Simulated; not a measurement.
**SiO2 (P3_121):Zr_Si, thermodynamic levels from a 72-atom cell**

Aim: at which Fermi levels does Zr_Si in SiO2 (P3_121) change its charge? The model is a cell of 72 host atoms with 1 Si taken out and 1 Zr put in.

Main program and level: unnamed code; place-levels on r2SCAN runs: charge-transition levels and formation energies with image-charge correction and potential alignment at the atomic sites; PAW set soft_1.

**1. The structure**

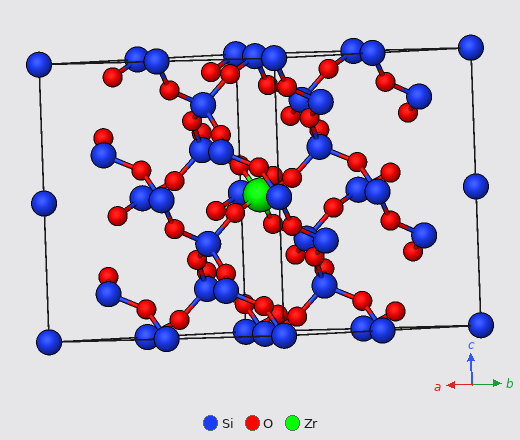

The cell as given, from a free direction (silicon blue, oxygen red, zirconium green). Bonds to atoms that aren't drawn are left out. Some periodic images of atoms are drawn too.

The cell holds 72 atoms: 23 Si, 48 O and 1 Zr. Its edges and angles: a = 9.842 Å, b = 9.842 Å, c = 10.833 Å, α = 90.0°, β = 90.0°, γ = 120.0°. It derives from SiO2 (space group P3_121). Nearest the centre at fractional (0.266, 0.266, 0.500): Zr10 at 0.00 Å, O9 at 1.61 Å, O14 at 1.61 Å, O16 at 1.62 Å, O4 at 1.62 Å, Si30 at 3.06 Å, Si38 at 3.06 Å, Si12 at 3.06 Å.

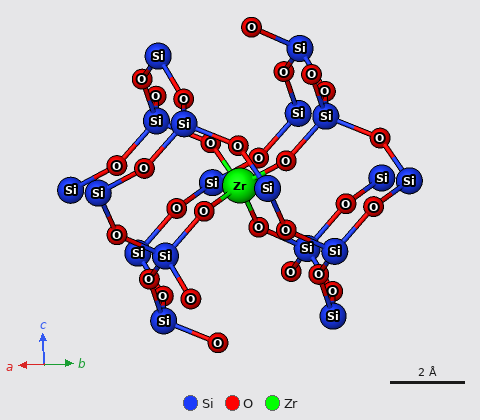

The atoms within 5 Å of the centre.

As a file:

```xyz
72
Lattice="9.8422 0.0000 0.0000 -4.9211 8.5236 0.0000 0.0000 0.0000 10.8331" Properties=species:S:1:pos:R:3 pbc="T T T"
Si    1.3066    2.2631    0.0000
Si   -1.1539    1.9987    3.6110
Si    2.3079    0.0000    1.8055
O     0.3072    1.7610    4.2497
O     0.7818    3.6474    0.6387
O    -1.0891    3.1152    2.4442
O     1.3715    1.1466    1.1668
O     3.2424    0.6144    2.9723
O     2.7678    2.5008    4.7778
Zr    1.3066    2.2631    5.4165
Si   -1.1539    1.9987    9.0276
Si    2.3079    0.0000    7.2220
O     0.3072    1.7610    9.6663
O     0.7818    3.6474    6.0552
O    -1.0891    3.1152    7.8608
O     1.3715    1.1466    6.5833
O     3.2424    0.6144    8.3889
O     2.7678    2.5008   10.1944
Si   -1.1539    6.5249    0.0000
Si   -3.6145    6.2605    3.6110
Si   -0.1527    4.2618    1.8055
O    -2.1533    6.0228    4.2497
O    -1.6787    7.9092    0.6387
O    -3.5496    7.3770    2.4442
O    -1.0891    5.4084    1.1668
O     0.7818    4.8762    2.9723
O     0.3072    6.7626    4.7778
Si   -1.1539    6.5249    5.4165
Si   -3.6145    6.2605    9.0276
Si   -0.1527    4.2618    7.2220
O    -2.1533    6.0228    9.6663
O    -1.6787    7.9092    6.0552
O    -3.5496    7.3770    7.8608
O    -1.0891    5.4084    6.5833
O     0.7818    4.8762    8.3889
O     0.3072    6.7626   10.1944
Si    6.2277    2.2631    0.0000
Si    3.7672    1.9987    3.6110
Si    7.2290    0.0000    1.8055
O     5.2283    1.7610    4.2497
O     5.7029    3.6474    0.6387
O     3.8320    3.1152    2.4442
O     6.2926    1.1466    1.1668
O     8.1635    0.6144    2.9723
O     7.6889    2.5008    4.7778
Si    6.2277    2.2631    5.4165
Si    3.7672    1.9987    9.0276
Si    7.2290    0.0000    7.2220
O     5.2283    1.7610    9.6663
O     5.7029    3.6474    6.0552
O     3.8320    3.1152    7.8608
O     6.2926    1.1466    6.5833
O     8.1635    0.6144    8.3889
O     7.6889    2.5008   10.1944
Si    3.7672    6.5249    0.0000
Si    1.3066    6.2605    3.6110
Si    4.7684    4.2618    1.8055
O     2.7678    6.0228    4.2497
O     3.2424    7.9092    0.6387
O     1.3715    7.3770    2.4442
O     3.8320    5.4084    1.1668
O     5.7029    4.8762    2.9723
O     5.2283    6.7626    4.7778
Si    3.7672    6.5249    5.4165
Si    1.3066    6.2605    9.0276
Si    4.7684    4.2618    7.2220
O     2.7678    6.0228    9.6663
O     3.2424    7.9092    6.0552
O     1.3715    7.3770    7.8608
O     3.8320    5.4084    6.5833
O     5.7029    4.8762    8.3889
O     5.2283    6.7626   10.1944
```

The host's dielectric constants go in as inputs: (2.49, 2.49, 2.52) for the electrons alone, (4.64, 4.64, 4.86) with the ions, computed on the host (DFPT, PBEsol, on the r2SCAN cell), and a cell off the functional's own equilibrium shifts the ionic part.

The cell's shortest repeat is 9.8 Å.

**2. What was run first**

A transition level is the Fermi level at which two charge states cost the same, so each charge needs its own total energy, at its own relaxed structure.

Each atom starts 0.05 Å or so off its site in a random direction: a symmetric start keeps its symmetry, and would miss off-centre moves and Jahn–Teller distortions. Forces are taken at one point at (¼, ¼, ¼). The cell holds 1 electron more than the neutral one, with a uniform background that keeps it neutral on the whole. The electron count is odd, so at least one spin is unpaired; this run locks the moment at 1 μB.

The sampling was tested on the host first: at the k-points planned (1x1x1 shifted 0.25 0.25 0.25) its energy lies 0.000 eV an atom from the dense-mesh value, under the bound of 0.02 eV set for this test; that bounds the host's error, not the defect's.

One of the inputs; charge, spin and start change from state to state.

Contents of qm1_M1.relax/input.yaml:

```yaml
crystal:
  lattice:
    - [4.92110207, 0.0, 0.0]
    - [-2.46055103, 4.2617994, 0.0]
    - [0.0, 0.0, 5.41653476]
  atoms:
    - { symbol: Si, position: [0.53102872, 0.53102872, 0.0] }
    - { symbol: Si, position: [0.0, 0.46897128, 0.66666667] }
    - { symbol: Si, position: [0.46897128, 0.0, 0.33333333] }
    - { symbol: O, position: [0.26903805, 0.413213, 0.78458424] }
    - { symbol: O, position: [0.586787, 0.85582505, 0.11791757] }
    - { symbol: O, position: [0.14417495, 0.73096195, 0.4512509] }
    - { symbol: O, position: [0.413213, 0.26903805, 0.21541576] }
    - { symbol: O, position: [0.73096195, 0.14417495, 0.5487491] }
    - { symbol: O, position: [0.85582505, 0.586787, 0.88208243] }
  supercell: [2, 2, 2]
  defects: [{ substitution: { at: 9, symbol: Zr } }]
total_charge: -1
basis:
  ecutwfc: 500
  xc_grid: 2
hamiltonian:
  xc: r2scan
  pseudopotentials: { kind: paw, paw: { folder: soft_1 } }
kpoints:
  mp_grid: { grid: [1, 1, 1], shift: [0.25, 0.25, 0.25] }
magnetization:
  spin_polarized: true
  initial_magnetization: 1
  spin_locking: { lock_magnetization: hard }
scf:
  occupations: { method: fixed }
  max_iter: 80
output:
  forces: true
  charged_corrections: { epsilon: [2.49, 2.49, 2.52], static_epsilon: [4.64, 4.64, 4.86] }
relax:
  f_tol: 0.02
  max_steps: 80
  random_displacement: { amplitude: 0.05, seed: 8018 }
checkpoint:
  write: "../qm1_M1.relax.run"
  compress: false
  write_wavefunctions: true
  write_every: 100000
```

On the command line:

```sh
> dft run input.yaml --threads 4 --pin off --max-ram 15073MiB --backend cpu --events-out ev --progress --plain --runs-dir out
```

The relaxed structure is kept and the sampling changed to a 2×2×2 shifted mesh.

The run of this state that the levels use, under r2SCAN:

Contents of qm1_M1.point/input.yaml:

```yaml
crystal:
  checkpoint: "../qm1_M1.relax.run"
  host: checkpoint
total_charge: -1
basis:
  ecutwfc: 500
  xc_grid: 2
hamiltonian:
  xc: r2scan
  pseudopotentials: { kind: paw, paw: { folder: soft_1 } }
kpoints:
  mp_grid: { grid: [2, 2, 2], shift: [0.5, 0.5, 0.5] }
magnetization:
  spin_polarized: true
  initial_magnetization: 1
  spin_locking: { lock_magnetization: hard }
scf:
  occupations: { method: fermi_dirac, width: 0.01 }
  max_iter: 80
output:
  forces: true
  eigenvalues: true
  charged_corrections:
    epsilon: [2.49, 2.49, 2.52]
    static_epsilon: [4.64, 4.64, 4.86]
    defect_position: [0.265514, 0.265514, 0.5]
  eigenstates: { localisation: true }
  populations: true
  efg: {}
  band_densities: [{ bands: [v1, v1] }, { bands: [c1, c1] }]
  write_density: true
  write_potential: true
  volumetric_format: npy
  elf: true
checkpoint:
  read: "../qm1_M1.relax.run"
  write: "../qm1_M1.point.run"
  compress: false
  write_wavefunctions: false
  write_every: 100000
```

Relaxations under r2SCAN at one point at (¼, ¼, ¼); times on 4 threads of Arm Neoverse V1, shared host:

```
charge  moment (μB)  occupations        outcome  steps  largest displacement against the far atoms (Å)     time
    −1            1        fixed      converged     14                                            0.69   10 min
     0            0        fixed      converged      8                                            0.46  2.6 min
    +1            1        fixed  not converged      3                                               -  6.3 min
    +1            1  fermi-dirac      converged     11                                            0.46   16 min
```

Single points under r2SCAN at a 2×2×2 shifted mesh; times on 4 threads of Arm Neoverse V1, shared host:

```
charge  moment (μB)  occupations    outcome     time
    −1            1  fermi-dirac  converged  5.1 min
     0            0  fermi-dirac  converged  1.8 min
    +1            1  fermi-dirac  converged  6.1 min
```

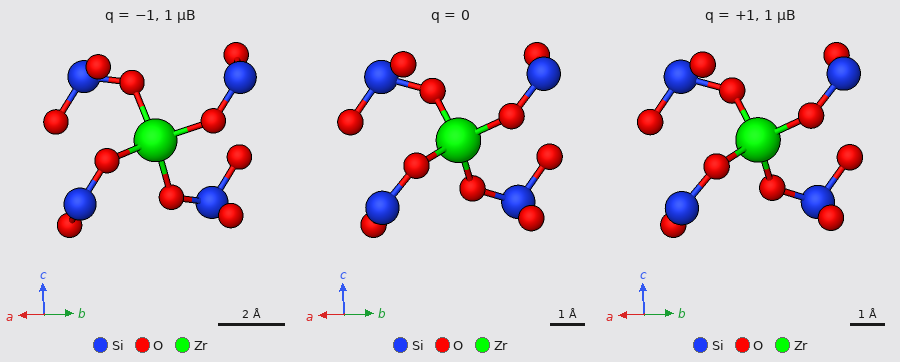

The structures near the centre after relaxation with r2SCAN, by charge. Bonds to atoms that aren't drawn are left out.

Distances (Å) from Zr10 to the nearest atoms after relaxation with r2SCAN:

```
charge  moment (μB)      1.      2.      3.      4.       5.       6.
    −1            1  O 2.00  O 2.00  O 2.02  O 2.02  Si 3.17  Si 3.17
     0            0  O 1.93  O 1.93  O 1.95  O 1.95  Si 3.24  Si 3.24
    +1            1  O 1.94  O 1.94  O 1.95  O 1.95  Si 3.25  Si 3.26
```

**3. Levels against the band edges, r2SCAN**

A charged cell interacts with its images and the background, and its potential has another zero than the host's. place-levels removes the first by a point-charge model, screened by the static dielectric constant since the ions have relaxed around the charge, and the second by comparing potentials at atoms far from the defect.

The host is a run of the defect-free crystal in the same cutoffs, grids and k-points, so that basis and sampling errors cancel in part in the differences. The host is run in a cell of 9 atoms on a matching mesh. Its band edges are searched through the zone by a band path, so the gap is smaller than, or equal to, that on the mesh. Chemical potentials are energies per atom of Si (diamond) and Zr (hcp), run with the same functional and cutoff.

Contents of levels.point.yaml:

```yaml
host:
  run: host.point.run
states: [qm1_M1.point.run, q0.point.run, qp1_M1.point.run]
geometry_from:
  qm1_M1.point.run: qm1_M1.relax.run
  q0.point.run: q0.relax.run
  qp1_M1.point.run: qp1_M1.relax_smeared.run
  host.point.run: host.relax.run
chemical_potentials:
  Si:
    energy: -639.06578
    dataset: <sha256 of the dataset>
  Zr:
    energy: -4195.051571
    dataset: "<sha256 of the dataset>"
epsilon: [2.49, 2.49, 2.52]
static_epsilon: [4.64, 4.64, 4.86]
vertical:
  - { from: qm1_M1.point.run, to: qm1_M1.point_neutral.run }
  - { from: qp1_M1.point.run, to: qp1_M1.point_neutral.run }
```

On the command line:

```sh
> dft place-levels levels.point.yaml -- --threads 4 --pin off --max-ram 15073MiB
```

Numbers of over 12 decimals in the logs are rounded to 6 here.

Output:

```text
[... repeated set-up lines and file paths are left out, and long positions are rounded to six places ...]
(+1/0) 0.000 eV above the valence edge (-0.254 eV without the band-filling correction), 6.602 eV under the conduction edge
(0/-1) 6.869 eV above the valence edge, in the conduction band
formation energy of charge +1: -0.480 eV with the Fermi level at the valence edge
formation energy of charge 0: -0.480 eV with the Fermi level at the valence edge
formation energy of charge -1: +6.388 eV with the Fermi level at the valence edge
vertical -1 to 0: no energy, since no alignment is typed
  the change from vertical[0].from (qm1_M1.point.run) to vertical[0].to (qm1_M1.point_neutral.run): by its potential at epsilon [2.49, 2.49, 2.52] it stands at 0.243 0.243 0.500, with an rms radius of about 1.5 Å (0.9 0.9 0.7 Å across the planes of the cell's [...]
vertical +1 to 0: no energy, since no alignment is typed
  the change from vertical[1].from (qp1_M1.point.run) to vertical[1].to (qp1_M1.point_neutral.run): by its potential at epsilon [2.49, 2.49, 2.52] it stands at 0.313 0.292 0.397, with an rms radius of about 6.0 Å (2.9 2.6 4.6 Å across the planes of the cell's [...]
  edges by r2scan, gap 6.602 eV; the host is sampled to repeats of 19.68 Å
  the defect's cells are sampled to repeats of 19.68 Å, like sampling
  charge +1: -46280.6250 eV with its correction of +0.496 eV, at epsilon [4.64, 4.64, 4.86], aligned at sites: +0.0483 eV, mean over 31 atomic sites at or beyond 4.92 Å from the defect at [0.2655, 0.2655, 0.5000], with +0.000000 for the charge's moments and [...]
  states[2] (qp1_M1.point.run): levels filled in part (TS 0.011 eV): its energy is of no whole electron's
  charge 0: +0.000 eV for its dipole among its images, +0.000 omitted
  charge -1: -46269.9899 eV with its correction of +0.141 eV, at epsilon [4.64, 4.64, 4.86], aligned at sites: +0.3066 eV, mean over 31 atomic sites at or beyond 4.92 Å from the defect at [0.2655, 0.2655, 0.5000], with +0.000000 for the charge's moments and [...]
  of states[2] (qp1_M1.point.run): it parts from the run at its places by a charge that spreads by about 4.6 Å along one vector (1.9 Å or more is wide), by its potential at epsilon [2.49, 2.49, 2.52], taken for that of held ions (one typed too small widens [...]
  of states[1] (q0.point.run): its displacements don't fall off away from the defect: farther atoms stand 0.091 Å off the host's places. [...]
  of states[0] (qm1_M1.point.run): its alignment with the host at atomic sites is doubtful: the mean over the far sites moves by -0.0647 eV from their farther parts to their nearer, more than 0.05 eV. [...]
  of vertical[0].from (qm1_M1.point.run): stability_check_not_made
  vertical[1].from (qp1_M1.point.run): levels filled in part (TS 0.011 eV): its energy is of no whole electron's
  of vertical[1].from (qp1_M1.point.run): its displacements don't fall off away from the defect: farther atoms stand 0.095 Å off the host's places. [...]
  of vertical[1].to (qp1_M1.point_neutral.run): its displacements don't fall off away from the defect: farther atoms stand 0.095 Å off the host's places. [...]
```

Run time: 0.32 s. Hardware: 4 threads of Arm Neoverse V1, shared host.

Levels between the charges placed, in eV above the valence top:

```
        gap (eV)  (+1/0)  (0/−1)
r2SCAN      6.60    0.00    6.87
```

Corrections by state:

```
charge  moment (μB)  image terms and alignment (eV)  band filling (eV)                               ε used  over the lowest of its charge, as the program ranks them, band filling apart (eV)
    +1          1.0                           0.496             -0.254  principal values (4.64, 4.64, 4.86)                                                                              0.000
     0          0.0                           0.000                  -                                    -                                                                              0.000
    −1          1.0                           0.141                  -  principal values (4.64, 4.64, 4.86)                                                                              0.000
```

The charged structures listed were also run neutral, and place-levels reads from each pair, by the potential or the spins, how wide the charge is by which they differ; that can be the carrier of either run.

```
charge  rms radius (Å)  spread where it is widest against the cell (Å)  wide from (Å)  reading
    +1             6.0                                            4.56           1.88     wide
    −1             1.5                                            0.89           1.48   narrow
```

The neutral runs of these pairs need not share the spin of the lowest neutral state, and very wide values only mean spread over the cell.

From the program's caveats on the states, each cut to its opening words:

- charge +1 (1 μB): it parts from the run at its places by a charge that spreads by about 4.6 Å along one vector (1.9 Å or more is wide), by its potential at epsilon [2.49, 2.49, [...]
- charge +1 (1 μB): a band-filling correction moves a carrier to the host's band edge, which changes its energy by -0.254 eV
- charge +1 (1 μB): its alignment with the host at atomic sites is doubtful: the mean over the far sites moves by +0.0718 eV from their farther parts to their nearer, more than [...]
- charge +1 (1 μB): its displacements don't fall off away from the defect: farther atoms stand 0.095 Å off the host's places
- charge +1 (1 μB), −1 (1 μB): flagged: stability check not made
- charge 0: its displacements don't fall off away from the defect: farther atoms stand 0.091 Å off the host's places
- charge −1 (1 μB): its alignment with the host at atomic sites is doubtful: the mean over the far sites moves by -0.0647 eV from their farther parts to their nearer, more than [...]

The host's formation energy from the elements is -3.018 eV per atom; it sets how far the chemical potentials can move.

Formation energies (eV), O-rich (Δμ(O) = 0.00 eV, Δμ(Si) = -9.06 eV, Δμ(Zr) = 0.00 eV):

```
charge  Fermi level at the valence top  at the conduction bottom
    +1                           -9.54                     -2.93
     0                           -9.54                     -9.54
    −1                           -2.67                     -9.27
```

Formation energies (eV), Si-rich (Δμ(Si) = 0.00 eV, Δμ(O) = -4.53 eV, Δμ(Zr) = 0.00 eV):

```
charge  Fermi level at the valence top  at the conduction bottom
    +1                           -0.48                      6.12
     0                           -0.48                     -0.48
    −1                            6.39                     -0.21
```

The charge transition levels (eV, zero at the valence-band top of the host):

```
       conduction bottom  valence top
Zr_Si               6.60         0.00
```

```
        level  energy (eV)
Zr_Si  (+1/0)         0.00
Zr_Si  (0/−1)         6.87
```

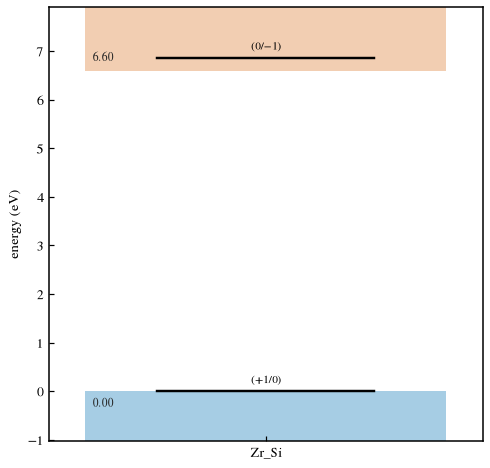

Charge transition levels. Shaded: valence and conduction bands.

**4. Outcome**

```json
{"gap of the host": "6.60 eV (r2SCAN)", "level (plus 1/0)": "0.00 eV above the valence top (-0.25 eV above the valence top without the band-filling term)", "level (0/minus 1)": "6.87 eV above the valence top, past the conduction bottom", "lowest of the charges placed, just above the valence top (0.02 eV)": "0", "lowest of the charges placed, just below the conduction bottom (0.02 eV)": "0", "lowest formation energy at mid-gap of the charges run, O-rich": "-9.54 eV", "lowest formation energy at mid-gap of the charges run, Si-rich": "-0.48 eV"}
```

In words: Of the charges placed (−1, 0 and +1), 0 is the lowest from 0.02 eV above the valence top to 0.02 eV below the conduction bottom, a gap of 6.60 eV. States placed: +1 at 1 μB; 0 at 0 μB; −1 at 1 μB. Other spin states or structures, where not listed, weren't placed. The program finds carriers beyond a band edge of the host and adds a band-filling term at charge +1 (-0.25 eV); steps to such a charge show no bound level, and a defect level inside a band would be read the same way. Zr is taken at its element; compounds, which aren't counted here, bound the chemical potentials and would shift these formation energies. The lowest formation energy (O-rich and Si-rich) is negative across the gap, so the defect would form by itself: these chemical potentials lie beyond what competing compounds allow, or the host is unstable against it. The program doubts the alignment of potentials for at least one state, a sign that the cell is small. Limits: r2SCAN makes the gap too small and tends to spread out bound carriers; where a gas molecule sets a chemical potential or the host's formation energy, its binding is uncorrected.

[Logs are printed without paths, hosts, clocks, repeated set-up lines and the standing remarks that a program may print on its own settings, such as how far it seeks lower states.]

[Hosts, paths, dates, database ids (printed as entryN), source tags and the programs' standing remarks are cut or masked in the printed files.]

[Where a table of states has a column of steps, it counts the stored structures, which are thinned; the runs took as many ionic steps or more.]

[A defect's name tells the site on which it was built; relaxed atoms can leave that site.]

[For some hosts the program warned that the k-mesh of the response run may be too coarse for force constants and the static dielectric constant; such warnings are not shown here.]
